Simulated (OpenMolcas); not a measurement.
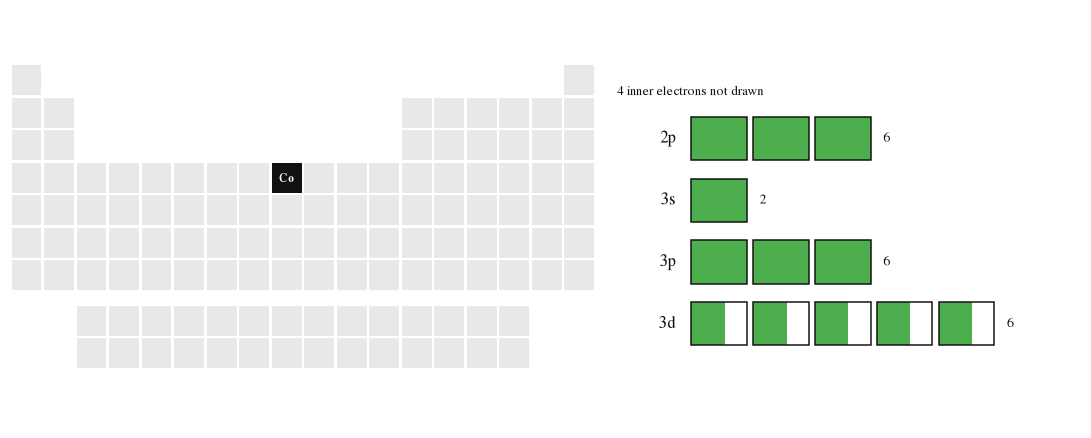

Figure 1. Left, the place of cobalt in the periodic table; right, the outer shells of the leading configuration of the lowest level: a box for each of the 2l + 1 orbitals, shaded by the share of the shell that is filled, with the electron count at the right.

**Run report: Co³⁺, multiconfigurational calculation (part 1 of 2)**

Co³⁺, among 6 point charges of −2 e at 2.03 Å, octahedron (Oh), whose field is part of the energies. Computed at this level: state-averaged CASSCF, active space 6 electrons in the shell 3d, basis ANO-RCC-VDZP, DKH2 scalar Hamiltonian, spin-orbit coupling by RASSI with atomic mean-field integrals (OpenMolcas).

### The program's output (extracts)
```
--- SEWARD ---
Basis set label: CO.ANO-RCC...5S4P2D1F.

      Electronic valence basis set:
      ------------------
      Associated Effective Charge  27.000000 au
      Associated Actual Charge     27.000000 au
      Nuclear Model: Point charge

      Shell  nPrim  nBasis  Cartesian Spherical Contaminant
         s      21       5        X
         p      15       4        X
         d      10       2                 X
         f       6       1                 X
                  Relativistic Douglas-Kroll-Hess integrals:
                    - DKH order of Hamiltonian: 2
                    - DKH order of Properties : 0
                  Atomic mean-field integrals
--- RASSCF ---
Wave function specifications:
      -----------------------------

      Number of closed shell electrons          18
      Number of electrons in active shells       6
      Max number of holes in RAS1 space          0
      Max nr of electrons in RAS3 space          0
      Number of inactive orbitals                9
      Number of active orbitals                  5
      Number of secondary orbitals              20
      Spin quantum number                      2.0
      State symmetry                             1
Orbital specifications:
      -----------------------

      Symmetry species                           1   2
                                                ag  au
      Frozen orbitals                            0   0
      Inactive orbitals                          3   6
      Active orbitals                            5   0
      RAS1 orbitals                              0   0
      RAS2 orbitals                              5   0
      RAS3 orbitals                              0   0
      Secondary orbitals                         7  13
      Deleted orbitals                           0   0
      Number of basis functions                 15  19
      Number of CSFs                             5
      Number of root(s) required                 5
      Iter CI   SX   CI       RASSCF       Energy    max ROT     max BLB   max BLB  Level Ln srch  Step   QN
          iter iter root      energy       change     param      element    value   shift minimum  type update
 Nr of preliminary CI iterations:   1
      Total energies have been shifted. Add                -1000.00 au
        1   1    6    0  -398.89869164    0.00E+00  -1.63E-01*   6  13 1  5.05E-01*  0.24   0.00    SX    NO
        2   1    5    0  -399.19386841   -2.95E-01* -4.04E-02    6  12 2  3.14E-01*  0.67   0.00    SX    NO
        3   1    5    0  -399.22770816   -3.38E-02* -1.81E-02    6  12 2 -6.00E-02*  0.52   0.00    SX    NO
        4   1    5    0  -399.23088910   -3.18E-03* -5.95E-03    6  12 2  3.43E-02*  0.57   0.00    SX    NO
        5   1    5    0  -399.23137741   -4.88E-04* -1.76E-03    6  12 2 -1.04E-02*  0.55   0.73    QN   YES
        6   1    4    0  -399.23145558   -7.82E-05*  1.53E-04    8  15 1  4.28E-04*  0.56   1.01    QN   YES
        7   1    3    0  -399.23145582   -2.33E-07* -5.86E-05    8  15 1  1.12E-04*  0.56   1.38    QN   YES
        8   1    3    0  -399.23145584   -2.11E-08*  2.61E-06    5  12 1 -6.86E-06   0.56   1.01    QN   YES
        9   1    3    0  -399.23145584   -9.98E-11  -1.13E-06    6  12 2 -2.67E-06   0.56   1.40    QN   YES
      Convergence after  9 iterations
       10   1    3    0  -399.23145584   -1.07E-11  -1.13E-06    4   7 2  9.64E-08   0.56   1.40    QN   YES
      Natural orbitals and occupation numbers for root  1
      sym 1:   1.000000   2.000000   1.000000   1.000000   1.000000
      Natural orbitals and occupation numbers for root  2
      sym 1:   1.000000   1.000000   1.000000   2.000000   1.000000
      Natural orbitals and occupation numbers for root  3
      sym 1:   2.000000   1.000000   1.000000   1.000000   1.000000
::    RASSCF root number  1 Total energy:  -1399.23794866
::    RASSCF root number  2 Total energy:  -1399.23794866
::    RASSCF root number  3 Total energy:  -1399.23794866
::    RASSCF root number  4 Total energy:  -1399.22171661
::    RASSCF root number  5 Total energy:  -1399.22171661
--- RASSCF ---
Wave function specifications:
      -----------------------------

      Number of closed shell electrons          18
      Number of electrons in active shells       6
      Max number of holes in RAS1 space          0
      Max nr of electrons in RAS3 space          0
      Number of inactive orbitals                9
      Number of active orbitals                  5
      Number of secondary orbitals              20
      Spin quantum number                      1.0
      State symmetry                             1
Orbital specifications:
      -----------------------

      Symmetry species                           1   2
                                                ag  au
      Frozen orbitals                            0   0
      Inactive orbitals                          3   6
      Active orbitals                            5   0
      RAS1 orbitals                              0   0
      RAS2 orbitals                              5   0
      RAS3 orbitals                              0   0
      Secondary orbitals                         7  13
      Deleted orbitals                           0   0
      Number of basis functions                 15  19
      Number of CSFs                            45
      Number of root(s) required                45
      Iter CI   SX   CI       RASSCF       Energy    max ROT     max BLB   max BLB  Level Ln srch  Step   QN
          iter iter root      energy       change     param      element    value   shift minimum  type update
 Nr of preliminary CI iterations:   1
      Total energies have been shifted. Add                -1000.00 au
        1   1    3    0  -399.05226979    0.00E+00   8.06E-03    8  15 1 -2.17E-02*  0.55   0.00    SX    NO
        2   1    5    0  -399.05299461   -7.25E-04* -1.29E-03    6  10 2 -1.62E-02*  0.53   0.00    SX    NO
        3   1    4    0  -399.05307017   -7.56E-05*  9.93E-04    7  14 1 -2.59E-03*  0.54   0.00    SX    NO
        4   1    4    0  -399.05307958   -9.41E-06*  2.47E-04    6  10 2 -1.92E-03*  0.54   0.00    SX    NO
        5   1    4    0  -399.05308087   -1.28E-06* -9.77E-05    6  10 2  4.78E-04*  0.54   0.74    QN   YES
        6   1    3    0  -399.05308109   -2.18E-07*  9.64E-06    6  10 2 -3.59E-05   0.54   1.03    QN   YES
        7   1    3    0  -399.05308109   -1.98E-09  -2.19E-06    6  10 2 -1.14E-05   0.54   1.26    QN   YES
      Convergence after  7 iterations
        8   1    3    0  -399.05308109   -1.04E-10  -2.19E-06    8  15 1  4.52E-07   0.54   1.26    QN   YES
      Natural orbitals and occupation numbers for root  1
      sym 1:   1.025386   1.731910   1.746525   1.177928   0.318251
      Natural orbitals and occupation numbers for root  2
      sym 1:   0.317729   1.177521   1.746551   1.732255   1.025944
      Natural orbitals and occupation numbers for root  3
      sym 1:   1.164811   1.745428   0.301180   1.744969   1.043613
::    RASSCF root number  1 Total energy:  -1399.12662504
::    RASSCF root number  2 Total energy:  -1399.12662504
::    RASSCF root number  3 Total energy:  -1399.12662504
::    RASSCF root number  4 Total energy:  -1399.12137168
::    RASSCF root number  5 Total energy:  -1399.12137168
::    RASSCF root number  6 Total energy:  -1399.12137168
::    RASSCF root number  7 Total energy:  -1399.11523296
::    RASSCF root number  8 Total energy:  -1399.11523296
::    RASSCF root number  9 Total energy:  -1399.11523296
::    RASSCF root number 10 Total energy:  -1399.11082614
::    RASSCF root number 11 Total energy:  -1399.11082614
::    RASSCF root number 12 Total energy:  -1399.10358421
::    RASSCF root number 13 Total energy:  -1399.10358421
::    RASSCF root number 14 Total energy:  -1399.10358421
::    RASSCF root number 15 Total energy:  -1399.09830608
::    RASSCF root number 16 Total energy:  -1399.09830608
::    RASSCF root number 17 Total energy:  -1399.09830608
::    RASSCF root number 18 Total energy:  -1399.09324130
::    RASSCF root number 19 Total energy:  -1399.09292341
::    RASSCF root number 20 Total energy:  -1399.09292341
::    RASSCF root number 21 Total energy:  -1399.09292341
::    RASSCF root number 22 Total energy:  -1399.08962670
::    RASSCF root number 23 Total energy:  -1399.08962670
::    RASSCF root number 24 Total energy:  -1399.08962670
::    RASSCF root number 25 Total energy:  -1399.08300370
::    RASSCF root number 26 Total energy:  -1399.08300370
::    RASSCF root number 27 Total energy:  -1399.07642571
::    RASSCF root number 28 Total energy:  -1399.07523250
::    RASSCF root number 29 Total energy:  -1399.07523250
::    RASSCF root number 30 Total energy:  -1399.07523250
--- RASSCF ---
Wave function specifications:
      -----------------------------

      Number of closed shell electrons          18
      Number of electrons in active shells       6
      Max number of holes in RAS1 space          0
      Max nr of electrons in RAS3 space          0
      Number of inactive orbitals                9
      Number of active orbitals                  5
      Number of secondary orbitals              20
      Spin quantum number                      0.0
      State symmetry                             1
Orbital specifications:
      -----------------------

      Symmetry species                           1   2
                                                ag  au
      Frozen orbitals                            0   0
      Inactive orbitals                          3   6
      Active orbitals                            5   0
      RAS1 orbitals                              0   0
      RAS2 orbitals                              5   0
      RAS3 orbitals                              0   0
      Secondary orbitals                         7  13
      Deleted orbitals                           0   0
      Number of basis functions                 15  19
      Number of CSFs                            50
      Number of root(s) required                50
      Iter CI   SX   CI       RASSCF       Energy    max ROT     max BLB   max BLB  Level Ln srch  Step   QN
          iter iter root      energy       change     param      element    value   shift minimum  type update
 Nr of preliminary CI iterations:   1
      Total energies have been shifted. Add                -1000.00 au
        1   1    3    0  -398.96429873    0.00E+00  -3.36E-03    8  15 1 -9.38E-03*  0.54   0.00    SX    NO
        2   1    5    0  -398.96447840   -1.80E-04*  6.55E-04    4  11 2 -8.18E-03*  0.53   0.00    SX    NO
        3   1    4    0  -398.96449776   -1.94E-05* -4.10E-04    4  11 2  1.21E-03*  0.53   0.00    SX    NO
        4   1    4    0  -398.96450026   -2.51E-06* -1.15E-04    4  11 2 -1.00E-03*  0.53   0.00    SX    NO
        5   1    4    0  -398.96450062   -3.58E-07*  4.10E-05    4  11 2  2.67E-04*  0.53   0.73    QN   YES
        6   1    3    0  -398.96450069   -6.40E-08*  3.17E-06    4  11 2 -1.82E-05   0.53   1.02    QN   YES
        7   1    3    0  -398.96450069   -4.61E-10  -7.54E-07    4  11 2 -5.70E-06   0.53   1.27    QN   YES
      Convergence after  7 iterations
        8   1    3    0  -398.96450069   -2.66E-11  -7.54E-07    8  15 1  1.43E-07   0.53   1.27    QN   YES
      Natural orbitals and occupation numbers for root  1
      sym 1:   0.185528   1.876315   1.876315   1.876315   0.185528
      Natural orbitals and occupation numbers for root  2
      sym 1:   0.270927   1.802309   1.112630   1.917185   0.896949
      Natural orbitals and occupation numbers for root  3
      sym 1:   0.702137   1.325248   1.919555   1.587370   0.465691
::    RASSCF root number  1 Total energy:  -1399.07953818
::    RASSCF root number  2 Total energy:  -1399.07145131
::    RASSCF root number  3 Total energy:  -1399.07145131
::    RASSCF root number  4 Total energy:  -1399.07145131
::    RASSCF root number  5 Total energy:  -1399.06352698
::    RASSCF root number  6 Total energy:  -1399.06352698
::    RASSCF root number  7 Total energy:  -1399.06352698
::    RASSCF root number  8 Total energy:  -1399.05538457
::    RASSCF root number  9 Total energy:  -1399.05538457
::    RASSCF root number 10 Total energy:  -1399.05208361
::    RASSCF root number 11 Total energy:  -1399.05206400
::    RASSCF root number 12 Total energy:  -1399.05096797
::    RASSCF root number 13 Total energy:  -1399.05096797
::    RASSCF root number 14 Total energy:  -1399.05096797
::    RASSCF root number 15 Total energy:  -1399.04823893
::    RASSCF root number 16 Total energy:  -1399.04823893
::    RASSCF root number 17 Total energy:  -1399.04823893
::    RASSCF root number 18 Total energy:  -1399.04267378
::    RASSCF root number 19 Total energy:  -1399.04267378
::    RASSCF root number 20 Total energy:  -1399.03595835
::    RASSCF root number 21 Total energy:  -1399.03595835
::    RASSCF root number 22 Total energy:  -1399.03595835
::    RASSCF root number 23 Total energy:  -1399.01362224
::    RASSCF root number 24 Total energy:  -1399.00784127
::    RASSCF root number 25 Total energy:  -1399.00784127
::    RASSCF root number 26 Total energy:  -1399.00784127
::    RASSCF root number 27 Total energy:  -1398.99353974
::    RASSCF root number 28 Total energy:  -1398.99353974
::    RASSCF root number 29 Total energy:  -1398.96830419
::    RASSCF root number 30 Total energy:  -1398.96536755
```

(Continued in part 2.) Outcome of the run: converged.

The OpenMolcas run behind this took 35 s (wall time) on one thread (processor not recorded).
